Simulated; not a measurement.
**Which settings matter for the resistivity of NbC (Fm-3m)**

One setting at a time: how far do λ and ρ(300 K) of NbC (Fm-3m) move?

Calculated with an electronic-structure code; DFT PBE, scalar-relativistic, plane waves, PAW.

**Measured values to reproduce.**

For NbC (pressed powder pellet), “Superconductivity and topological aspects of the rock-salt carbides NbC and TaC” (2020, arxiv:2006.02321) gives, by specific heat: Sommerfeld coefficient γ (normal-state electronic specific-heat coefficient) 3 ± 0.4 mJ/(mol K²).

**1. The structure**

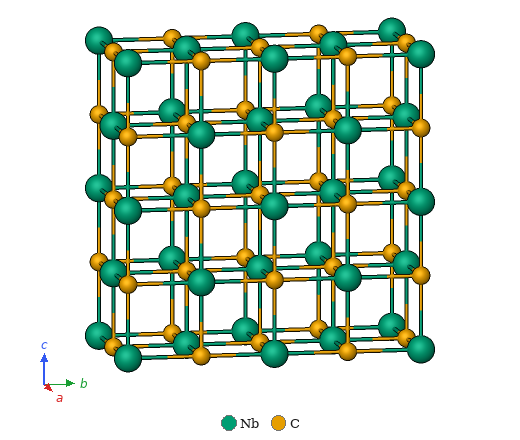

The cell as given, slightly off an axis (niobium teal, carbon orange). 1×2×2 cells are drawn. This picture shows the conventional cell, with its axes. Some periodic images of atoms are drawn too.

**2. Relaxing cell and atoms**

Lattice constant and positions set the bands and the force constants, so the cell is relaxed first.

The input, input.yaml:

```yaml
crystal:
  lattice:
    - [0.0, 2.23455, 2.23455]
    - [2.23455, 0.0, 2.23455]
    - [2.23455, 2.23455, 0.0]
  atoms:
    - { symbol: Nb, position: [0.0, 0.0, 0.0] }
    - { symbol: C, position: [0.5, 0.5, 0.5] }
kpoints:
  mp_grid: { grid: [12, 12, 12] }
hamiltonian:
  xc: pbe
scf:
  occupations: { method: gaussian, width: 0.1 }
output:
  forces: true
  stress: true
  eigenvalues: true
relax:
  adjacent_minimum: "off"
  f_tol: 0.005
  max_steps: 80
  cell: { stress_tol: 0.05 }
```

On the command line:

```
$ dft run input.yaml --threads 4 --pin off --max-ram 10240MiB --backend cpu --events-out ev --progress --plain --runs-dir out
```

Numbers of over 12 decimals in the logs are rounded to 6 here.

Output:

```text
[the first part of the log is left out]
  E_hartree    = 214.964873
  E_xc         = -224.984802
  E_vxc        = -274.410212  (∫ρ·V_xc dr)
  E_paw        = -3171.281231  (= ΣΔE_a)
  E_vpaw       = -112.404359  (= ΣTr[D̂ρ^β])
  E_aug_tail   = 0.000018  (compensation charges beyond the density's cutoff)
  E_ewald      = -1543.407513
  E_smearing   = -0.007062  (= −TS)
  E_closure    = 0.000000  (closes the sum)
  Σ components = -4804.310824   (vs F -4804.310824, Δ=0.00e0)
--- Forces (eV/Å), atoms counted from 1 ---
  atom   1  Nb    -0.00000000     0.00000000    -0.00000000
  atom   2  C      0.00000000    -0.00000000     0.00000000
  max |Σ_I F_I| component: 2.60e-29 eV/Å
--- Stress (GPa, compression-positive) ---
       -0.009704      -0.000000      -0.000000
       -0.000000      -0.009704      -0.000000
       -0.000000      -0.000000      -0.009704
  P = ⅓ Tr σ = -0.0097 GPa (-0.097 kbar)
--- Band table (eV; the first three rows and the last of 72) ---
  k-point 0: bands = ["-37.1771", "-12.9058", "-12.9058", "-12.9058", "5.1931", "17.2830", "17.2830", "17.2830", "18.3533", "18.3533", "18.3533", "18.9193", "18.9193"]
  k-point 1: bands = ["-37.1703", "-12.9635", "-12.9112", "-12.9112", "5.3657", "16.5509", "16.8889", "16.8889", "17.7432", "17.7432", "18.7481", "20.2664", "20.2664"]
  k-point 2: bands = ["-37.1518", "-13.1184", "-12.9258", "-12.9258", "5.8562", "15.2827", "15.7655", "15.7655", "18.1076", "18.1076", "19.2185", "22.0168", "22.0168"]
  k-point 71: bands = ["-37.0408", "-13.4021", "-13.4021", "-13.1979", "7.3246", "13.9793", "14.2208", "14.2208", "20.0892", "20.0892", "21.7588", "23.6950", "23.8595"]
--- Relaxed structure (3 steps of the walk, 3 accepted, 1 SCFs on fresh bases) ---
  F+E_penalty+E_count = -4804.31082364 eV   max|allowed force component| = 1.854e-29 eV/Å   (the final SCF, on the basis selected at the relaxed cell)
  cell:  # Å, volume = 22.5608 Å³
    - [0, 2.242719, 2.242719]
    - [2.242719, 0, 2.242719]
    - [2.242719, 2.242719, 0]
  atoms:
    - { symbol: Nb, position: [0, 0, 0] }
    - { symbol: C, position: [0.500000, 0.500000, 0.500000] }
```

The job ended after 1.2 s (4 threads of Intel Xeon Platinum 8559C (Emerald Rapids), shared host; peak memory 0.39 GiB).

Relaxation path:

```tsv
step	energy less that of the first step (eV)	largest force component (eV/Å)	pressure (GPa)	volume (Å³)
1	0.0000	0.0000	3.35	22.32
2	-0.0014	0.0000	-1.61	22.68
3	-0.0022	0.0000	-0.03	22.56
4	-0.0025	0.0000	-0.01	22.56
```

The log counts 1 steps on a newly chosen plane-wave basis, not all of them marked here; energy and pressure can jump at such steps.

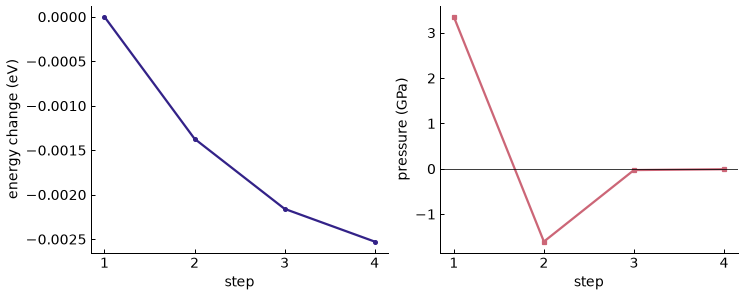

Energy and pressure along the relaxation.

```tsv
conventional cell, symmetrised	before	after	change
a (Å)	4.469	4.485	+0.4 %
b (Å)	4.469	4.485	+0.4 %
c (Å)	4.469	4.485	+0.4 %
volume (Å³/atom)	11.16	11.28	+1.1 %
```

Final coordinates:

```cif
data_structure
_symmetry_space_group_name_H-M 'P 1'
_symmetry_Int_Tables_number 1
_cell_length_a 3.1717
_cell_length_b 3.1717
_cell_length_c 3.1717
_cell_angle_alpha 60.000
_cell_angle_beta 60.000
_cell_angle_gamma 60.000
_cell_volume 22.56
loop_
_atom_site_label
_atom_site_type_symbol
_atom_site_fract_x
_atom_site_fract_y
_atom_site_fract_z
_atom_site_occupancy
Nb1 Nb 0.00000 0.00000 0.00000 1
C2 C 0.50000 0.50000 0.50000 1
```

Numbers from this step:

| Item | Value |
| --- | --- |
| pressure | -0.009704 GPa |
| volume per atom | 11.28 Å³ |
| metallic on mesh | yes |
| gap on the k-mesh | 0 eV |

The largest force is now zero by symmetry and the largest stress component 0.0097 GPa, small enough for phonons.

**3. Electron–phonon run: k mesh 12×12×12**

The k mesh carries the ground state and the response; it alone departs from the middle rung (q 3×3×3, k 9×9×9, scattering 12×12×12, Methfessel–Paxton 0.2 eV or Gaussian 0.15 eV for a magnet, default cutoff).

The input, input.yaml:

```yaml
crystal:
  lattice:
    - [0.0, 2.2427187139, 2.2427187139]
    - [2.2427187139, 0.0, 2.2427187139]
    - [2.2427187139, 2.2427187139, 0.0]
  atoms:
    - { symbol: Nb, position: [0.0, 0.0, 0.0] }
    - { symbol: C, position: [0.5, 0.5, 0.5] }
kpoints:
  mp_grid: { grid: [12, 12, 12] }
hamiltonian:
  xc: pbe
scf:
  occupations: { method: methfessel_paxton, width: 0.2 }
output:
  eigenvalues: true
phonons:
  method: dfpt
  qmesh: [3, 3, 3]
  temperatures: { t_max: 1000, t_step: 50 }
  qpath:
    path:
      - [[0.0, 0.0, 0.0], [0.5, 0.0, 0.5], [0.625, 0.25, 0.625]]
      - [[0.375, 0.375, 0.75], [0.0, 0.0, 0.0], [0.5, 0.5, 0.5], [0.5, 0.25, 0.75], [0.5, 0.0, 0.5]]
    npoints: 10
  electrical_resistivity:
    mesh: [12, 12, 12]
    temperatures: [20.0, 50.0, 80.0, 100.0, 150.0, 200.0, 273.0, 300.0, 400.0, 500.0, 600.0, 800.0]
  superconductivity: { mesh: [12, 12, 12], eliashberg_equations: false }
```

Output:

```text
[...]
Crystal: 2 atoms, lattice volume = 22.561 Å³
Basis set: ecut = 420 eV, 459 PW (Γ), exchange–correlation on 48×48×48 points (8 copies of the dense FFT grid, shifted against one another)
Bands: 13, of which v1, the nominal top of the filled ones, is band 9 counted from 1 (8 counted from 0)
Symmetry: 48 space group operations
k-points: 72 of 1728
[...]
SCF iter   1: F=—  HF=-4804.310604 eV  |F-HF|=—  |Δ(HF+E_count)|=         —  Δρ=4.49e-3  dr2=5.74e-3  ethr=1.77e-3  ⟨swp⟩=5.1  Hψ=10682  notcnv=0  defer=3
automatic band count: the SCF goes on with 17 bands, as 13 were too few: the levels above may hold too much charge
[...]
SCF iter   2: F=—  HF=-4804.310027 eV  |F-HF|=—  |Δ(HF+E_count)|=   5.77e-4  S|Δr|=    0.00e0  Δρ=3.30e-3  dr2=3.27e-3  ethr=3.38e-5  ⟨swp⟩=1.0  Hψ=1803  notcnv=0  defer=3
[...]
SCF iter   8: F=-4804.309378 eV  HF=-4804.309378 eV  |F-HF|=9.09e-13  |Δ(HF+E_count)|=  7.28e-12  S|Δr|=    0.00e0  Δρ=8.53e-8  dr2=1.49e-12  ethr=1.00e-12  ⟨swp⟩=8.1  Hψ=5132  notcnv=0
SCF 1 converged in 8 iterations: F = -4804.309378 eV  dr2 = 1.49e-12
[...]
phonons: the bands overlap, so this run is a metal and interpolates without the dipole-dipole term. If the crystal is really an insulator or semiconductor, its LO-TO splitting is missing
NSCF: frozen V_eff on 72 k-points
[...]
DFPT response loops at q = (0, 0, 0) (fractional): preconditioner auto → Kerker (q_TF=auto, 2.603 Å⁻¹) (partly filled bands, converged f_vac=0.000); β = 1.00, the filter's whole step (`scf.mixing.beta` (0.50) is not read by the response loops under this deck's `scf.mixing.preconditioner`; to damp them name `kerker` or `kerker_dos`, under which they read `scf.mixing.beta`, and type it under 1.00, their step now; both keys bind the ground state too); Broyden in place of MSR1
[...]
Bands: 17, of which v1, the nominal top of the filled ones, is band 9 counted from 1 (8 counted from 0)
SCF iter   1: F=—  HF=-4804.310604 eV  |F-HF|=—  |Δ(HF+E_count)|=         —  Δρ=4.49e-3  dr2=5.74e-3  ethr=1.77e-3  ⟨swp⟩=5.1  Hψ=5943  notcnv=0  defer=3
[...]
SCF iter   8: F=-4804.309378 eV  HF=-4804.309378 eV  |F-HF|=9.09e-13  |Δ(HF+E_count)|=  7.28e-12  S|Δr|=    0.00e0  Δρ=8.58e-8  dr2=1.50e-12  ethr=1.00e-12  ⟨swp⟩=2.0  Hψ=2074  notcnv=0
SCF 2 converged in 8 iterations: F = -4804.309378 eV  dr2 = 1.50e-12
[...]
SCF converged after 8 iterations
Stability not checked: this state was not tested for a lower state beside it, because cold or Methfessel-Paxton smearing, or corrected tetrahedra, fill the levels in a way that the test cannot read (fill_not_monotonic; see scf.lower_state_search)
Free energy (F): -4804.309378 eV
[...]
Internal energy: -4804.304201 eV  (E = F + TS)
E sigma→0 (E₀):  -4804.308084 eV
Entropy (-TS):   -0.005178 eV (-2.589 meV/atom)
Fermi energy:    18.597966 eV
[...]
--- Band table (eV; the first three rows and the last of 72) ---
  k-point 0: bands = [... 5 lower, 17.2830, 17.2830, 17.2830, 18.3532, 18.3532, 18.3532, 18.9194, 18.9194, ... 4 higher]
  k-point 1: bands = [... 5 lower, 16.5509, 16.8889, 16.8889, 17.7432, 17.7432, 18.7481, 20.2664, 20.2664, ... 4 higher]
  k-point 2: bands = [... 5 lower, 15.2827, 15.7654, 15.7654, 18.1076, 18.1076, 19.2184, 22.0168, 22.0168, ... 4 higher]
  k-point 71: bands = [... 5 lower, 13.9793, 14.2208, 14.2208, 20.0892, 20.0892, 21.7589, 23.6951, 23.8596, ... 4 higher]
--- Phonons (Γ-DFPT): 2 representative perturbations + reference (Σ response iterations 8) ---
  ASR residual: 6.016e-5 → 0.000e0 eV/Å²; symmetrization residual: 2.045e-7 eV/Å²
  ASR residual per site (eV/Å²): 4.43e-5 6.02e-5
  Γ frequencies (cm⁻¹): 0.00 0.00 0.00 519.61 519.61 519.61
--- Phonons (arbitrary-q DFPT): 4 irreducible q on the 3×3×3 mesh ---
  q = [0.0000, 0.0000, 0.0000] (star 1, of the zone-centre solve; hermiticity 3.87e-8, symmetrization 2.29e-14): -0.00 0.00 0.00 519.61 519.61 519.61
  q = [0.0000, 0.0000, 0.3333] (star 8, 2 solved perturbations on 936 of 1728 k-point pairs; hermiticity 1.22e-8, symmetrization 2.72e-13): 136.67 136.67 219.64 553.48 553.48 613.77
  q = [0.0000, 0.3333, 0.3333] (star 6, 4 solved perturbations in 1608 linear systems a pass and spin channel, the states on 510 of 1728 k-point pairs; hermiticity 2.71e-8, symmetrization 1.65e-12): 101.81 181.23 181.23 510.89 510.89 554.24
[...]
sum rule: each row above includes the acoustic sum rule's correction from the zone centre's row sums; it moved no ω² by more than (1.17 cm⁻¹)²
  mesh force constants: q→R imaginary residual 1.57e-16; ASR residual 6.016e-5 → 0.000e0 eV/Å²; symmetrization residual 1.066e-14 eV/Å²
  interpolated dispersion: 62 rows × 6 modes
  density of states and harmonic sums: on the 24×24×24 q-mesh, interpolated from the force constants of a 3×3×3 supercell (no non-analytic term)
  largest difference from the sums on the solved wave vectors: F 1.97e-2 eV, S 2.92e-5 and C_V 9.56e-6 eV/K
  zero-point energy: 0.133648 eV/cell   skipped modes (ω ≤ 0): 3   left out of the sums: 3.62e-5 of the cell's modes: C_V's classical limit lies that fraction below 3 k_B per atom; for a crystal, a wire or a layer, F and S can be off by more, and a phonons.interpolated_qmesh denser along its periods is the remedy for the sampling
--- Electrical resistivity: potentials and phonons of a 3×3×3 supercell ---
  scattering by harmonic phonons alone, with no dipole-dipole term; scattering by other electrons, impurities, surfaces and spin disorder is left out, and so is spin–orbit coupling
  the resistivity is that of a variational response, whose dependence on the energy is improved iteratively
  at the Fermi level of each mesh (of a tensor a third of its trace):
           mesh   spin    states/(eV spin)  plasma energy (eV)         λ      λ_tr    ħω_log (meV)
       12×12×12                     0.3693              7.3295    0.8498    1.1084          26.522
          6×6×6                     0.3330              6.6457    0.7268    0.9461          26.379
          3×3×3                     0.2935              6.7809    0.6051    0.6651          25.217
  resistivity on the deck's mesh, µΩ·cm:
     T (K)       trace/3  mesh converged            xx            yy            zz    lowest order   relaxation time
     20.00     1.2481e-3              no     1.2481e-3     1.2481e-3     1.2481e-3       6.0596e-3         1.6731e-3
     50.00     3.8637e-1              no     3.8637e-1     3.8637e-1     3.8638e-1       7.9979e-1         3.8028e-1
     80.00      2.1317e0              no      2.1317e0      2.1317e0      2.1317e0        2.8426e0          1.7446e0
    100.00      3.7264e0              no      3.7264e0      3.7264e0      3.7264e0        4.4301e0          2.9280e0
    150.00      7.9098e0              no      7.9098e0      7.9098e0      7.9098e0        8.6038e0          6.1136e0
    200.00      1.2165e1              no      1.2165e1      1.2165e1      1.2165e1        1.2948e1          9.4600e0
    273.00      1.8477e1              no      1.8477e1      1.8477e1      1.8477e1        1.9413e1          1.4501e1
    300.00      2.0812e1              no      2.0812e1      2.0812e1      2.0812e1        2.1805e1          1.6375e1
    400.00      2.9361e1              no      2.9361e1      2.9361e1      2.9361e1        3.0585e1          2.3253e1
    500.00      3.7737e1              no      3.7737e1      3.7737e1      3.7737e1        3.9218e1          3.0000e1
    600.00      4.5969e1              no      4.5969e1      4.5969e1      4.5969e1        4.7724e1          3.6637e1
    800.00      6.2129e1              no      6.2129e1      6.2129e1      6.2129e1        6.4461e1          4.9691e1
  mean free path at 20 K (of a tensor a third of its trace): 68417 nm by what each carries, 58656 by the Fermi surface alone
  Hall coefficient in a weak field at 20 K (a third of the trace): -9.453e-11 m³/C (as a tensor it moves by 22.7 % between the two finest meshes); by each state's relaxation time: -9.690e-11 m³/C; by a constant relaxation time: -8.638e-11 m³/C
[...]
the resistivity times a path that all electrons share, by the Fermi surface of the deck's mesh alone (a third of the trace): 7.321e-16 Ω·m²
  not converged in the mesh (λ; λ_tr; the resistivity at 20 K by 17.27 %; the resistivity at 50 K by 5.10 %; the resistivity at 80 K by 5.16 %; the resistivity at 100 K by 5.15 %; the resistivity at 150 K by 5.06 %; the resistivity at 200 K by 4.84 %; the resistivity at 273 K by 4.57 %; the resistivity at 300 K by 4.52 %; the resistivity at 400 K by 4.49 %; the resistivity at 500 K by 4.70 %; the resistivity at 600 K [...]
  vibrations of 27 cells: unjudged by the run; compare a larger repeat
  the changes of the potential over all sites missed a rigid shift's by 0.00 % (the site terms' by 0.02 %)
  at the force constants' own smearing the fine mesh and the k-points of their solves give squared frequencies that differ by 51.8 % of the larger at the most, at (0, 0.3333, 0.3333)
--- Superconductivity: potentials and phonons of a 3×3×3 supercell ---
  pairing by harmonic phonons, in the closed forms alone; spin fluctuations are left out, and so is spin–orbit coupling
           mesh         λ    ħω_log (meV)  μ* declared at (meV)
       12×12×12    0.8498          26.522               38.186
          6×6×6    0.7268          26.379               37.631
          3×3×3    0.6051          25.217               35.171
  λ by the species' shares of the modes' patterns: Nb 0.6552, C 0.1946
  transition temperature on the deck's mesh (K), isotropic and anisotropic, restricted to the Fermi surface (FSR) and over the full bandwidth (FBW), and the last with the density of states resolved in a narrower window:
        μ*   McMillan   Allen–Dynes      iso. FSR      iso. FBW    aniso. FSR    aniso. FBW  narrow window
      0.08     18.233        19.398             -             -             -             -              -
      0.10     16.239        17.173             -             -             -             -              -
      0.12     14.310        15.057             -             -             -             -              -
      0.13     13.374        14.040             -             -             -             -              -
      0.14     12.459        13.052             -             -             -             -              -
      0.16     10.696        11.163             -             -             -             -              -
      0.20      7.489         7.769             -             -             -             -              -
  not judged without the Eliashberg equations: between neighbouring meshes, the two finest first, λ moves by 14.47 % and 16.76 %
  vibrations of 27 cells: unjudged by the run; compare a larger repeat
[...]
```

Elapsed: 70 s, on 4 threads; peak memory 2.2 GiB; 4.4 min of CPU time.

Numbers from this step:

* zero point energy: 0.1336 eV/cell
* share of imaginary modes in the plain interpolation between solved wavevectors: 0
* highest frequency, solved or plainly interpolated: 649.2 cm⁻¹
* Debye temperature (second moment): 761 K
* resistivity at 300 K: 20.81 μΩ cm
* coupling constant λ: 0.8498
* density of states at the Fermi level: 0.3693 states/eV a spin and cell
* log mean phonon energy ħω_log: 26.52 meV
* transport coupling constant λ_tr: 1.108, 1.108, 1.108 (xx, yy, zz)
* Drude plasma energy: 7.33, 7.33, 7.33 eV (xx, yy, zz)
* resistivity times mean free path: 7.321, 7.321, 7.321 × 10⁻¹⁶ Ω m² (xx, yy, zz)
* second-moment phonon energy ħω₂: 38.19 meV
* coupling λ by branch: 0.284, 0.212, 0.163, 0.0648, 0.057, 0.0696 (branches by rank of frequency)

Solved on the 3×3×3 mesh alone; all other wavevectors are interpolated. The phonon branches at the labelled points (cm⁻¹):

```tsv
point	branch 1	branch 2	branch 3	branch 4	branch 5	branch 6
Γ	0	0	0	520	520	520
X	156	164	164	505	505	506
U	152	173	206	520	551	553
jump to K	152	173	206	520	551	553
Γ	0	0	0	520	520	520
L	137	137	233	578	578	649
W	115	207	207	523	523	581
X	156	164	164	505	505	506
```

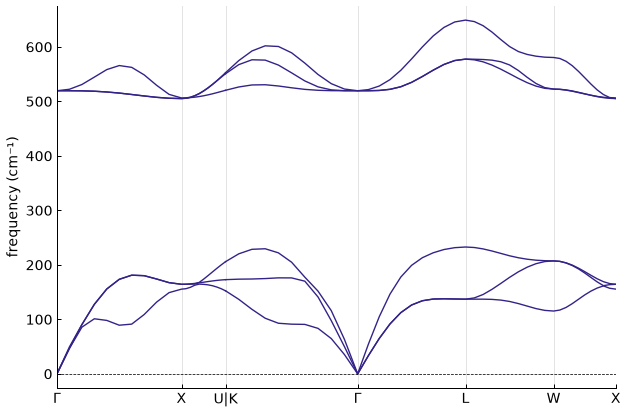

Phonon branches along the path.

The Eliashberg function α²F has structure finer than the step of the table below, so its rows give means over 5 meV, whole bins alone (the curve runs from 0.312 to 79.4 meV). Peaks (meV: height): α²F 21.5: 0.571, 25.9: 0.746, 67.0: 0.666, 70.7: 1.21, 73.2: 0.605; α²F tr 18.4: 0.796, 25.9: 0.902, 70.7: 1.47, 73.2: 0.681.

Table of Eliashberg function α²F by phonon energy; means over each step:

```tsv
phonon energy (meV)	α²F	α²F tr
5	2.4e-4	5.4e-5
10	0.00307	0.00186
15	0.275	0.401
20	0.511	0.745
25	0.511	0.624
30	0.0607	0.0662
35	0	0
40	0	0
45	0	0
50	0	0
55	0	0
60	0	0
65	0.322	0.287
70	0.586	0.639
75	0.411	0.488
```

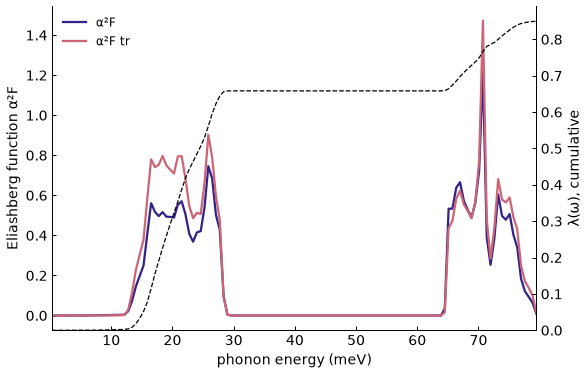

Eliashberg function α²F, plotted against phonon energy. The dashed line is the running λ.

Phonon-limited, linearised Boltzmann equation on a 12x12x12 mesh. Resistivity, along x against temperature:

```tsv
temperature (K)	resistivity, along x (μΩ cm)
20	0.00125
50	0.386
80	2.13
100	3.73
150	7.91
200	12.2
273	18.5
300	20.8
400	29.4
500	37.7
600	46.0
800	62.1
```

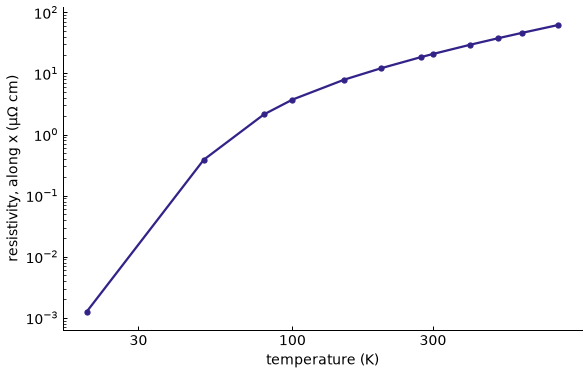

Resistivity, along x against temperature.

Resistivity, by row:

```tsv
T (K)	ρ_xx (μΩ cm)	ρ_yy	ρ_zz	ρ by Ziman's lowest order, mean	ρ by relaxation times, mean	within 2 % of the coarser mesh
20	0.001248	0.001248	0.001248	0.00606	0.001673	no
50	0.3864	0.3864	0.3864	0.7998	0.3803	no
80	2.132	2.132	2.132	2.843	1.745	no
100	3.726	3.726	3.726	4.43	2.928	no
150	7.91	7.91	7.91	8.604	6.114	no
200	12.16	12.16	12.16	12.95	9.46	no
273	18.48	18.48	18.48	19.41	14.5	no
300	20.81	20.81	20.81	21.81	16.37	no
400	29.36	29.36	29.36	30.59	23.25	no
500	37.74	37.74	37.74	39.22	30	no
600	45.97	45.97	45.97	47.72	36.64	no
800	62.13	62.13	62.13	64.46	49.69	no
```

Some points of the scattering mesh along the symmetry lines, up to three branches each (those of largest λ), at most 39 rows; the frequencies are those of the scattering step, which can differ from the solved and plainly interpolated ones; single rows converge slowly. Mode couplings:

```tsv
q1	q2	q3	branch	ħω (meV)	λ_q	half width (meV)
0.1667	0	0.1667	1	13.89	0.0604	0.0135
0.1667	0	0.1667	3	21.04	0.15	0.0769
0.1667	0	0.1667	6	73.95	0.0725	0.46
0.4167	0	0.4167	1	24.49	0.078	0.0543
0.4167	0	0.4167	2	24.49	0.078	0.0543
0.4167	0	0.4167	3	27.38	0.0767	0.0667
0.5833	0.1667	0.5833	1	24.11	0.124	0.0839
0.5833	0.1667	0.5833	2	26.43	0.115	0.0936
0.5833	0.1667	0.5833	6	70.02	0.0703	0.4
0.25	0.25	0.25	1	17.01	0.074	0.0248
0.25	0.25	0.25	2	17.01	0.074	0.0248
0.25	0.25	0.25	4	68.27	0.0673	0.364
0.4167	0.4167	0.4167	1	15.6	0.345	0.0974
0.4167	0.4167	0.4167	2	15.6	0.345	0.0974
0.4167	0.4167	0.4167	3	25.68	0.421	0.322
0.5	0.4167	0.5833	1	14.42	0.625	0.151
0.5	0.4167	0.5833	2	19.12	0.217	0.092
0.5	0.4167	0.5833	3	23.82	0.532	0.35
0.5	0.1667	0.6667	1	22.99	0.295	0.181
0.5	0.1667	0.6667	2	26.61	0.0735	0.0604
0.5	0.1667	0.6667	4	66.47	0.072	0.369
0.5	0	0.5	1	24.8	0.096	0.0685
0.5	0	0.5	2	24.8	0.096	0.0685
0.5	0	0.5	4	66.5	0.056	0.287
```

(Part 1 of 6 ends here.)

[Logs are printed without paths, hosts, clocks, repeated set-up lines and the standing remarks that a program may print on its own settings, such as how far it seeks lower states.]

[Hosts, paths, dates, database ids (printed as entryN), source tags and the programs' standing remarks are cut or masked in the printed files.]
